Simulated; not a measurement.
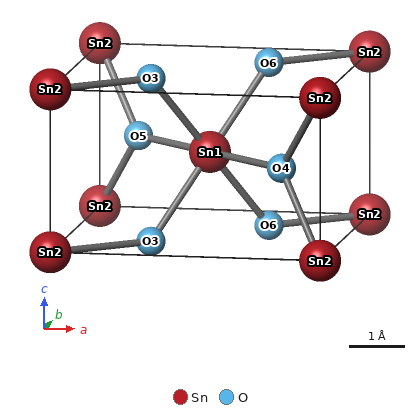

The structure (ball-and-stick view of the cell of the calculation, seen slightly off an axis; atoms are numbered from 1 in the order of the input). An atom can appear more than once, as a periodic image.

Single-point calculation, with input and output: SnO$_{2}$

System: SnO$_{2}$ (6 atoms in the cell).
Method: DFT PBE, scalar-relativistic, plane waves, PAW, PAW set soft_1, no spin polarisation.

The structure derives from a Materials Project entry. Figures and captions count atoms from 1; the log counts them from 0 in places.

Input
```yaml
crystal:
  lattice:
    - [4.9967660549, 0.0, 0.0]
    - [0.0, 4.996780218, 0.0]
    - [0.0, 0.0, 3.0112483655]
  atoms:
    - { symbol: Sn, position: [0.5, 0.5, 0.5] }
    - { symbol: Sn, position: [0.0, 0.0, 0.0] }
    - { symbol: O, position: [0.3188763247, 0.2943279924, 0.0] }
    - { symbol: O, position: [0.8188763247, 0.2056720076, 0.5] }
    - { symbol: O, position: [0.1811236753, 0.7943279924, 0.5] }
    - { symbol: O, position: [0.6811236753, 0.7056720076, 0.0] }
basis:
  ecutwfc: 520.0
kpoints:
  mp_grid: { grid: [6, 6, 8] }
hamiltonian:
  xc: pbe
  pseudopotentials: { kind: paw, paw: { folder: soft_1 } }
scf:
  occupations: { method: gaussian, width: 0.05 }
output:
  forces: true
  stress: true
  eigenvalues: true
  write_density: true
  write_potential: true
  elf: true
  volumetric_format: npy
```

Launch command:
```bash
dft run input.yaml --threads 2 --pin off --max-ram 4096MiB --backend cpu --events-out ev --progress --plain --runs-dir out
```

Output
```
Engine: dft, aarch64-unknown-linux-gnu
Pseudopotentials: kind: paw
Pseudopotential: Sn, paw, valence charge 14, recommended cutoff 420 eV (normal), [file]
Pseudopotential: O, paw, valence charge 6, recommended cutoff 420 eV (normal), [file]
Functional definition: PBE
  parameter kappa = 0.804
  parameter beta = 0.06672455060314922
  exchange = pbe_x(kappa = kappa, mu = beta*pi^2/3)
  correlation = pbe_c(beta = beta)
Crystal: 6 atoms, lattice volume = 75.184 Å³
Basis set: ecut = 520 eV, 2055 PW (Γ), exchange–correlation on 80×80×48 points (8 copies of the dense FFT grid, shifted against one another)
Bands: 32, of which v1, the nominal top of the filled ones, is band 26 counted from 1 (25 counted from 0)
Symmetry: 8 space group operations
Space group: Pnnm (ITA 58), of the structure as read, at distance tolerance 4.2e-5 Å
k-points: 80 of 288
Non-local potential: Sn, projectors of the file, l = 0: 2, l = 1: 2, l = 2: 2, l = 3: 1
Non-local potential: O, projectors of the file, l = 0: 2, l = 1: 2, l = 2: 1
PAW form: soft (Blöchl's): semilocal exchange-correlation on the pseudo side does not see the compensation charge
PAW one-centre angular grid: Sn, 590 points (default); XC on 64 Gauss nodes
PAW one-centre angular grid: O, 110 points (default); XC on 64 Gauss nodes
Initial density: superposition of atomic densities (chi_scale 0.1, normalization cell, long waves kept (reshape's long-wave potential 0.01 eV rms))
Initial wavefunctions: pseudopotential atomic-orbital guess
Functional: x = pbe(κ = 0.804, μ = 0.2195149727645171), c = pbe(β = 0.06672455060314922)
SCF iter   1: F=—  HF=-14318.472351 eV  |F-HF|=—  |Δ(HF+E_count)|=         —  Δρ=7.56e-2  dr2=3.34e0  ethr=3.10e-3  ⟨swp⟩=6.1  Hψ=12373  notcnv=0  defer=4
preconditioner: auto → Resta (q_TF=auto, 2.566 Å⁻¹)  ε∞=3.4  [insulator: Δε(μ)=1.565 eV  Ē_g=19.876 eV  σ=0.050 eV  W_gap=1.00  n_scr=22 (ndim 8)  ℏωp=30.9 eV  f_vac=0.004  D(μ)=0.00/eV (n_scr^D=0)  ε∞_Penn≈3.4]
SCF iter   2: F=—  HF=-14317.855636 eV  |F-HF|=—  |Δ(HF+E_count)|=   6.17e-1  Δρ=3.73e-2  dr2=8.09e-1  ethr=3.10e-3  ⟨swp⟩=3.0  Hψ=5615  notcnv=0  defer=147
SCF iter   3: F=—  HF=-14317.740874 eV  |F-HF|=—  |Δ(HF+E_count)|=   1.15e-1  Δρ=6.33e-3  dr2=2.43e-2  ethr=1.56e-3  ⟨swp⟩=2.8  Hψ=4593  notcnv=0  defer=147
SCF iter   4: F=—  HF=-14317.749292 eV  |F-HF|=—  |Δ(HF+E_count)|=   8.42e-3  Δρ=1.00e-3  dr2=5.53e-4  ethr=4.67e-5  ⟨swp⟩=2.5  Hψ=4235  notcnv=0  defer=147
SCF iter   5: F=—  HF=-14317.750322 eV  |F-HF|=—  |Δ(HF+E_count)|=   1.03e-3  Δρ=1.69e-4  dr2=3.33e-5  ethr=1.06e-6  ⟨swp⟩=2.0  Hψ=3703  notcnv=0  defer=147
SCF iter   6: F=—  HF=-14317.750389 eV  |F-HF|=—  |Δ(HF+E_count)|=   6.70e-5  Δρ=6.26e-5  dr2=2.85e-6  ethr=6.40e-8  ⟨swp⟩=2.0  Hψ=4443  notcnv=0  defer=147
SCF iter   7: F=—  HF=-14317.750391 eV  |F-HF|=—  |Δ(HF+E_count)|=   1.15e-6  Δρ=1.24e-5  dr2=1.32e-7  ethr=5.47e-9  ⟨swp⟩=2.0  Hψ=4446  notcnv=0  defer=147
SCF iter   8: F=-14317.750391 eV  HF=-14317.750391 eV  |F-HF|=5.03e-9  |Δ(HF+E_count)|=   1.36e-7  Δρ=2.19e-6  dr2=3.58e-9  ethr=1.92e-10  ⟨swp⟩=15.7  Hψ=19766  notcnv=0
SCF 1 converged in 8 iterations: F = -14317.750391 eV  dr2 = 3.58e-9
  greatest PAW one-centre occupation: 0.997 electrons in one spin orbital (limit 2), on the Sn atom at site 0 (counted from 0), in its partial waves of l = 2
```

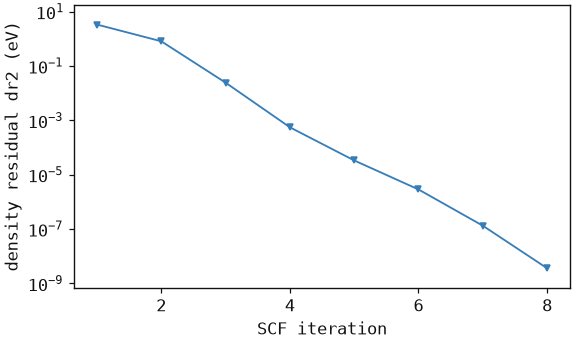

Convergence of the self-consistent field: density residual dr2 against the SCF iteration. The residual falls at every step.

```
SCF converged after 8 iterations
Free energy (F): -14317.750391 eV
Harris-Foulkes:  -14317.750391 eV  (|F-HF|=5.03e-9)
Internal energy: -14317.750391 eV  (E = F + TS)
E sigma→0 (E₀):  -14317.750391 eV
Fermi energy:    9.301501 eV
--- Per-component energies (eV) ---
  E_band       = -154.932793
  E_kinetic    = 1016.383051
  E_local      = -3355.394130  (includes V_loc(G=0)·N_el)
  E_nonlocal   = 501.422076
  E_hartree    = 1520.059225
  E_xc         = -535.813805
  E_vxc        = -523.835384  (∫ρ·V_xc dr)
  E_paw        = -9399.814486  (= ΣΔE_a)
  E_vpaw       = -833.628461  (= ΣTr[D̂ρ^β])
  E_aug_tail   = 0.001048  (compensation charges beyond the density's cutoff)
  E_ewald      = -4064.593369
  E_smearing   = -0.000000  (= −TS)
  E_closure    = -0.000000  (closes the sum)
  Σ components = -14317.750391   (vs F -14317.750391, Δ=0.00e0)
--- Forces (eV/Å), atoms counted from 1 ---
  atom   1  Sn     0.00000000     0.00000000     0.00000000
  atom   2  Sn    -0.00000000     0.00000000     0.00000000
  atom   3  O     -0.18240580    -0.10590132     0.00000000
  atom   4  O     -0.18240580     0.10590132    -0.00000000
  atom   5  O      0.18240580    -0.10590132     0.00000000
  atom   6  O      0.18240580     0.10590132    -0.00000000
  max |Σ_I F_I| component: 2.78e-17 eV/Å
--- Stress (GPa, compression-positive) ---
       -1.639320       0.000000       0.000000
        0.000000      -2.906722       0.000000
        0.000000       0.000000      22.611717
  P = ⅓ Tr σ = 6.0219 GPa (60.219 kbar)
--- Band table (eV; the first three rows and the last of 80) ---
  k-point 0: bands = ["-12.3716", "-11.8700", "-11.4090", "-11.3487", "-11.3465", "-11.2492", "-11.2276", "-11.1898", "-11.1895", "-11.1858", "-9.9213", "-8.4207", "-8.3421", "-6.9687", "0.6703", "4.3263", "4.6907", "5.6549", "5.8163", "6.3566", "6.9884", "7.8071", "7.8237", "7.8657", "7.9599", "8.7079", "9.8951", "15.3666", "15.4797", "15.6013", "18.8611", "19.3756"]
  k-point 1: bands = ["-12.2757", "-11.7532", "-11.5415", "-11.5413", "-11.3733", "-11.2423", "-11.2249", "-11.2184", "-11.2168", "-11.1840", "-9.8502", "-8.1157", "-8.0451", "-7.0415", "0.7069", "4.5111", "4.8556", "5.3495", "5.9290", "5.9647", "6.2583", "7.1252", "7.2101", "7.9332", "8.0265", "8.6224", "10.8412", "15.5965", "16.1180", "16.2304", "18.4019", "19.4510"]
  k-point 2: bands = ["-12.0299", "-11.9222", "-11.9191", "-11.4930", "-11.2782", "-11.2765", "-11.2752", "-11.2246", "-11.2189", "-11.1804", "-9.6014", "-7.4590", "-7.4049", "-7.2877", "0.8311", "4.3537", "4.8040", "4.9875", "5.2178", "5.8723", "5.9559", "6.1054", "6.2472", "7.9189", "7.9528", "8.3342", "12.3183", "15.7508", "17.4197", "17.4821", "17.5061", "19.6344"]
  k-point 79: bands = ["-12.3419", "-12.3419", "-11.5154", "-11.5154", "-11.3561", "-11.3561", "-11.1856", "-11.1856", "-11.0859", "-11.0859", "-8.3177", "-8.3177", "-6.6325", "-6.6325", "1.1789", "1.1789", "3.9221", "3.9221", "5.9007", "5.9007", "6.2804", "6.2804", "7.7764", "7.7764", "7.8885", "7.8885", "13.0986", "13.0986", "17.3238", "17.3238", "19.1268", "19.1268"]
```

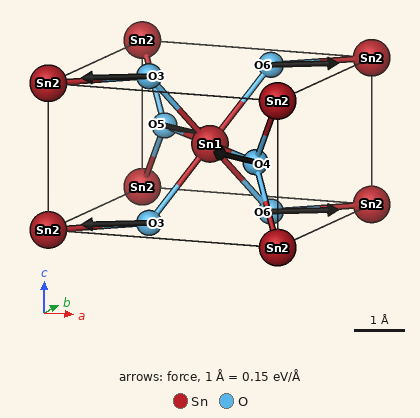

Forces on the atoms as black arrows (ball-and-stick view of the cell of the calculation, seen slightly off an axis; atoms are numbered from 1 in the order of the input). The largest act on all 4 O atoms (0.21 eV/Å). The geometry is not a stationary point of this energy.

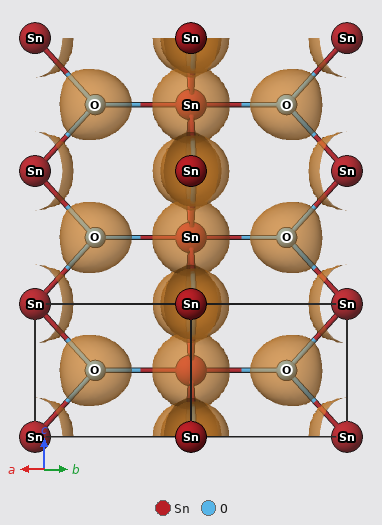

Isosurface of the valence charge density (pseudo) at 0.8 e/Å³ (orange), seen along [110]. Sticks mark near contacts. The outline is the cell set on symmetry axes. At this value the density breaks into separate islands; it holds about 75 % of the electrons treated as valence (semicore included). It is pinched off along the Sn–O (2.04 Å) and Sn–O (2.17 Å) contacts. On the grid the lowest density along these lines, outside the cores, is 0.68 e/Å³ (Sn–O, 2.04 Å) and 0.49 e/Å³ (Sn–O, 2.17 Å). Core electrons are frozen (PAW), so the fields are smoothed inside the atomic spheres.

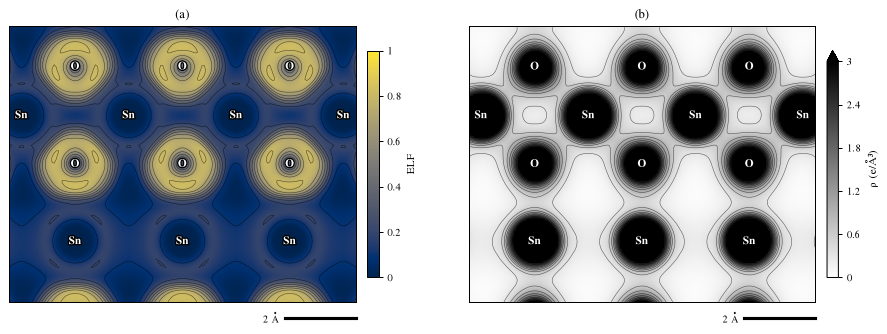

(a) electron localisation function; (b) valence charge density (pseudo) on the (11̄0) plane of the conventional cell. Atoms in the plane: Sn and O. Sn–O (2.04 Å): ρ is about 0.68 e/Å³ halfway; the ELF is about 0.30 at the midpoint. Sn–O (2.17 Å): the density is about 0.49 e/Å³ at the midpoint; the ELF is about 0.20 at the midpoint. Away from the nuclei the density in this plane falls to 0.05 e/Å³ at its lowest.

Summary

```json
{"quantity": "outcome", "value": "converged"}
{"quantity": "space group (tolerance 0.01 Å)", "value": "Pnnm (58)"}
{"quantity": "electrons treated", "value": "52"}
{"quantity": "free energy", "value": "−14317.7504 eV"}
{"quantity": "Fermi energy", "value": "9.302 eV"}
{"quantity": "gap on the k-point mesh", "value": "1.19 eV"}
{"quantity": "pressure", "value": "6.02 GPa"}
{"quantity": "largest force (length of the vector)", "value": "0.211 eV/Å"}
{"quantity": "hardware", "value": "2 threads of Arm Neoverse N1, 98 GiB of memory available, shared host"}
{"quantity": "wall time", "value": "19 s (CPU time 37 s)"}
{"quantity": "peak memory", "value": "0.47 GiB"}
```
